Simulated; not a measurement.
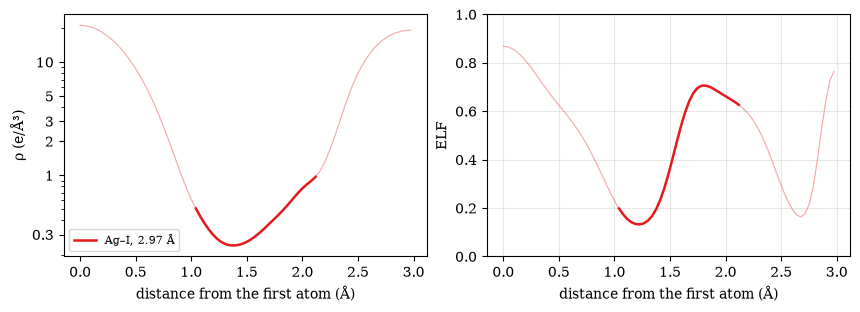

Figure. AgI. Valence electron density and electron localisation function along straight lines between neighbouring atoms. Thin, pale parts lie inside the atomic spheres.

Space group I-4m2; a structure from a database of computed crystals, not necessarily the ambient phase; computed pressure about −2 GPa in this cell.

The calculation used DFT PBE, scalar-relativistic, plane waves, PAW.

In a PAW calculation such maps are meaningful between the atoms, not at the nuclei.

### What can be read from the curves?

Ag–I (2.97 Å): the density is about 0.26 e/Å³ at the midpoint; the ELF is about 0.35 at the midpoint and 0.15 at its lowest between the atoms.

The PBE single point behind this (2 atoms in its input) needed 5.8 s of wall time on one thread of Intel Xeon 6975P-C (Granite Rapids), with a peak memory of 0.45 GiB. The host was shared with other jobs. The program was a development build.
